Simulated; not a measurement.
# The series with 48 electrons, Gd¹⁶⁺ to At³⁷⁺, part 2 of 2

What does a rising nuclear charge do to the levels of a fixed set of electrons? The series is run ion by ion, all in [Kr] 4d10 4f2.

The radial solver; scalar-relativistic Kohn-Sham, SCAN, spin-unpolarised, spherical densities, finite nucleus. In the logs a row gives level, spin channel, occupation and eigenvalue; Etot, Ekin, Encl (electron-nucleus), Eh (Hartree) and Exc are energies, all in hartree; err is the last residual, it the number of iterations.

## Step 15: Ir²⁹⁺

Settings of this run:

```text
Z 77
configuration [Kr] 4d10 4f2
relativity scalar-relativistic
functional scan,scan
spin unpolarised
nucleus finite rms 5.4032 fm
c 137.035999084
```

Standard output:

```text
1s      1   2.0000       -2837.36358409
2s      1   2.0000        -528.26975515
2p      1   6.0000        -463.73045896
3s      1   2.0000        -152.75342344
3p      1   6.0000        -133.74003401
3d      1  10.0000        -112.86294054
4s      1   2.0000         -59.22549813
4p      1   6.0000         -52.54057625
4d      1  10.0000         -44.48725680
4f      1   2.0000         -35.97351447
Etot -17420.89669859674
Ekin 19407.361605377882
Encl -41362.12287034007
Eh 4840.549623789628
Exc -306.6850574241817
err 1.4775926675572206e-06
it 12
```

Highest occupied level: 4f at -978.89 eV.

## Step 16: Pt³⁰⁺

Settings of this run:

```text
Z 78
configuration [Kr] 4d10 4f2
relativity scalar-relativistic
functional scan,scan
spin unpolarised
nucleus finite rms 5.427 fm
c 137.035999084
```

Standard output:

```text
1s      1   2.0000       -2924.04257307
2s      1   2.0000        -547.42590015
2p      1   6.0000        -479.61117564
3s      1   2.0000        -159.41433709
3p      1   6.0000        -139.51627857
3d      1  10.0000        -117.99916432
4s      1   2.0000         -62.33727656
4p      1   6.0000         -55.33489836
4d      1  10.0000         -47.01039555
4f      1   2.0000         -38.26184955
Etot -17967.97148447188
Ekin 20082.913318362174
Encl -42669.39009060911
Eh 4930.716492275547
Exc -312.21120450049534
err 1.4925732812358816e-06
it 12
```

Highest occupied level: 4f at -1041.2 eV.

## Step 17: Au³¹⁺

Settings of this run:

```text
Z 79
configuration [Kr] 4d10 4f2
relativity scalar-relativistic
functional scan,scan
spin unpolarised
nucleus finite rms 5.4371 fm
c 137.035999084
```

Standard output:

```text
1s      1   2.0000       -3012.46571835
2s      1   2.0000        -567.05114025
2p      1   6.0000        -495.79747166
3s      1   2.0000        -166.24969468
3p      1   6.0000        -145.42484517
3d      1  10.0000        -123.25052563
4s      1   2.0000         -65.53486044
4p      1   6.0000         -58.20065270
4d      1  10.0000         -49.59887136
4f      1   2.0000         -40.61406900
Etot -18525.235314176003
Ekin 20775.911006086935
Encl -44004.52691778875
Eh 5021.149284110796
Exc -317.76868658498233
err 1.527668502322085e-06
it 12
```

Highest occupied level: 4f at -1105.2 eV.

## Step 18: Hg³²⁺

Settings of this run:

```text
Z 80
configuration [Kr] 4d10 4f2
relativity scalar-relativistic
functional scan,scan
spin unpolarised
nucleus finite rms 5.4648 fm
c 137.035999084
```

Standard output:

```text
1s      1   2.0000       -3102.64783691
2s      1   2.0000        -587.15262399
2p      1   6.0000        -512.29105111
3s      1   2.0000        -173.26162260
3p      1   6.0000        -151.46634804
3d      1  10.0000        -128.61709338
4s      1   2.0000         -68.81905309
4p      1   6.0000         -61.13808306
4d      1  10.0000         -52.25271090
4f      1   2.0000         -43.03007707
Etot -19092.762982445023
Ekin 21486.64712041265
Encl -45367.90904919774
Eh 5111.857129619221
Exc -323.3581832791523
err 1.5802209542246928e-06
it 12
```

4f is the highest filled level (-1170.9 eV).

## Step 19: Tl³³⁺

Settings of this run:

```text
Z 81
configuration [Kr] 4d10 4f2
relativity scalar-relativistic
functional scan,scan
spin unpolarised
nucleus finite rms 5.4759 fm
c 137.035999084
```

Standard output:

```text
1s      1   2.0000       -3194.63928303
2s      1   2.0000        -607.74301996
2p      1   6.0000        -529.09347131
3s      1   2.0000        -180.45353811
3p      1   6.0000        -157.64137102
3d      1  10.0000        -134.09889950
4s      1   2.0000         -72.19103959
4p      1   6.0000         -64.14743232
4d      1  10.0000         -54.97193762
4f      1   2.0000         -45.50978001
Etot -19670.717519166574
Ekin 22215.871142325654
Encl -46760.46112227411
Eh 5202.853843589295
Exc -328.9813828074147
err 1.635785616554179e-06
it 12
```

Highest occupied level: 4f at -1238.4 eV.

## Step 20: Pb³⁴⁺

Settings of this run:

```text
Z 82
configuration [Kr] 4d10 4f2
relativity scalar-relativistic
functional scan,scan
spin unpolarised
nucleus finite rms 5.5012 fm
c 137.035999084
```

Standard output:

```text
1s      1   2.0000       -3288.45503236
2s      1   2.0000        -628.82994950
2p      1   6.0000        -546.20652449
3s      1   2.0000        -187.82773007
3p      1   6.0000        -163.95057878
3d      1  10.0000        -139.69603508
4s      1   2.0000         -75.65169257
4p      1   6.0000         -67.22897081
4d      1  10.0000         -57.75659442
4f      1   2.0000         -48.05310412
Etot -20259.17637722284
Ekin 22963.892856249557
Encl -48182.57832793713
Eh 5294.148057606674
Exc -334.6389631419397
err 1.7057636119116049e-06
it 12
```

4f is the highest filled level (-1307.6 eV).

## Step 21: Bi³⁵⁺

Settings of this run:

```text
Z 83
configuration [Kr] 4d10 4f2
relativity scalar-relativistic
functional scan,scan
spin unpolarised
nucleus finite rms 5.5211 fm
c 137.035999084
```

Standard output:

```text
1s      1   2.0000       -3384.14166044
2s      1   2.0000        -650.42605797
2p      1   6.0000        -563.63187843
3s      1   2.0000        -195.38766988
3p      1   6.0000        -170.39461003
3d      1  10.0000        -145.40855890
4s      1   2.0000         -79.20223728
4p      1   6.0000         -70.38296776
4d      1  10.0000         -60.60672065
4f      1   2.0000         -50.65997655
Etot -20858.295864837917
Ekin 23731.43858632225
Encl -49635.154536512506
Eh 5385.752583537197
Exc -340.33249818485626
err 1.791534677453079e-06
it 12
```

Highest occupied level: 4f at -1378.5 eV.

## Step 22: Po³⁶⁺

Settings of this run:

```text
Z 84
configuration [Kr] 4d10 4f2
relativity scalar-relativistic
functional scan,scan
spin unpolarised
nucleus finite rms 5.5628 fm
c 137.035999084
```

Standard output:

```text
1s      1   2.0000       -3481.71379000
2s      1   2.0000        -672.53935363
2p      1   6.0000        -581.37141386
3s      1   2.0000        -203.13578256
3p      1   6.0000        -176.97417651
3d      1  10.0000        -151.23658164
4s      1   2.0000         -82.84360721
4p      1   6.0000         -73.60971897
4d      1  10.0000         -63.52237406
4f      1   2.0000         -53.33034165
Etot -21468.154868569443
Ekin 24518.82558745965
Encl -51118.59347085911
Eh 5477.67567504469
Exc -346.06266021467763
err 1.8868442310114033e-06
it 12
```

Highest occupied level: 4f at -1451.2 eV.

## Step 23: At³⁷⁺

Settings of this run:

```text
Z 85
configuration [Kr] 4d10 4f2
relativity scalar-relativistic
functional scan,scan
spin unpolarised
nucleus finite rms 5.5391 fm
c 137.035999084
```

Standard output:

```text
1s      1   2.0000       -3581.28272194
2s      1   2.0000        -695.19321291
2p      1   6.0000        -599.42654635
3s      1   2.0000        -211.07809877
3p      1   6.0000        -183.68986204
3d      1  10.0000        -157.18009470
4s      1   2.0000         -86.57780541
4p      1   6.0000         -76.90948919
4d      1  10.0000         -66.50358353
4f      1   2.0000         -56.06412416
Etot -22089.07242085273
Ekin 25327.68392641519
Encl -52634.862204760895
Eh 5569.938706855912
Exc -351.83284936293717
err 1.991581544434805e-06
it 12
```

The top filled level is 4f, -1525.6 eV.

## Step 24: All runs together

This closing draws on all 2 parts.

```csv
ion,E (hartree),ε(3d) (eV),ε(4s) (eV),ε(4p) (eV),ε(4d) (eV),ε(4f) (eV),<r>(4f) (bohr)
Gd¹⁶⁺,-11189.7980,-1539.6,-713.72,-616.05,-480.16,-329.78,0.6290
Tb¹⁷⁺,-11613.3225,-1638.5,-769.82,-667.17,-525.59,-368.93,0.6024
Dy¹⁸⁺,-12045.7823,-1740.6,-828.04,-720.20,-572.82,-409.93,0.5785
Ho¹⁹⁺,-12487.3938,-1845.9,-888.39,-775.14,-621.86,-452.74,0.5567
Er²⁰⁺,-12938.1429,-1954.3,-950.87,-831.99,-672.70,-497.37,0.5368
Tm²¹⁺,-13398.1647,-2065.8,-1015.5,-890.75,-725.33,-543.79,0.5185
Yb²²⁺,-13867.4508,-2180.5,-1082.3,-951.41,-779.75,-592.00,0.5016
Lu²³⁺,-14346.1449,-2298.4,-1151.3,-1014.0,-835.95,-641.99,0.4859
Hf²⁴⁺,-14834.3732,-2419.3,-1222.4,-1078.5,-893.94,-693.74,0.4713
Ta²⁵⁺,-15332.1600,-2543.4,-1295.8,-1144.9,-953.70,-747.27,0.4576
W²⁶⁺,-15839.6045,-2670.7,-1371.3,-1213.2,-1015.3,-802.55,0.4449
Re²⁷⁺,-16356.8177,-2801.0,-1449.2,-1283.4,-1078.6,-859.58,0.4328
Os²⁸⁺,-16883.8528,-2934.5,-1529.2,-1355.6,-1143.7,-918.36,0.4215
Ir²⁹⁺,-17420.8967,-3071.2,-1611.6,-1429.7,-1210.6,-978.89,0.4108
Pt³⁰⁺,-17967.9715,-3210.9,-1696.3,-1505.7,-1279.2,-1041.2,0.4007
Au³¹⁺,-18525.2353,-3353.8,-1783.3,-1583.7,-1349.7,-1105.2,0.3912
Hg³²⁺,-19092.7630,-3499.8,-1872.7,-1663.7,-1421.9,-1170.9,0.3821
Tl³³⁺,-19670.7175,-3649.0,-1964.4,-1745.5,-1495.9,-1238.4,0.3734
Pb³⁴⁺,-20259.1764,-3801.3,-2058.6,-1829.4,-1571.6,-1307.6,0.3652
Bi³⁵⁺,-20858.2959,-3956.8,-2155.2,-1915.2,-1649.2,-1378.5,0.3573
Po³⁶⁺,-21468.1549,-4115.4,-2254.3,-2003.0,-1728.5,-1451.2,0.3498
At³⁷⁺,-22089.0724,-4277.1,-2355.9,-2092.8,-1809.7,-1525.6,0.3427
```

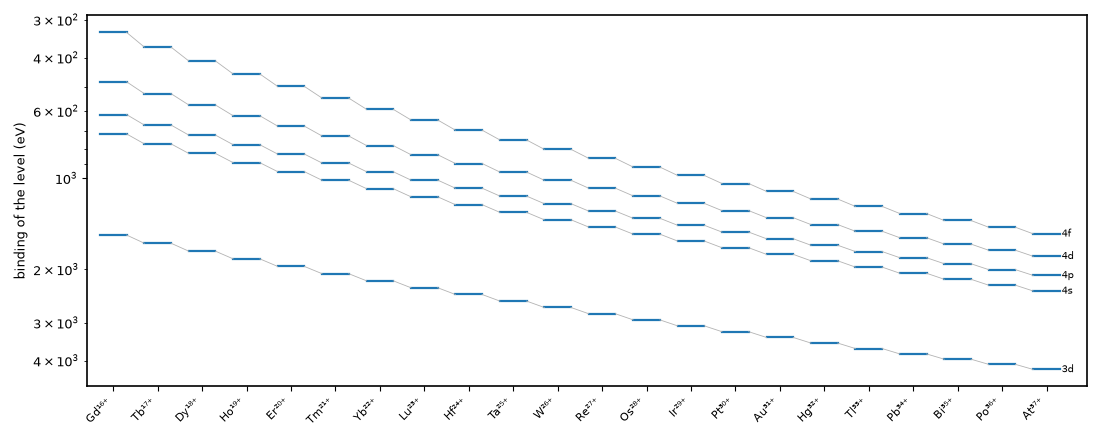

The outer levels along the series, on a logarithmic scale; empty levels red.

What this shows: Between Gd¹⁶⁺ and At³⁷⁺, 4f binds 4.63 times more strongly and its mean radius falls by a factor 1.84. The order of these tabulated levels, which need not hold every outer shell, does not change along the series. The configuration is held, so it need not be the ground state of every ion.

Run times: 22 timed runs behind this took 0.07 s of wall time each, on one thread (processor not recorded).
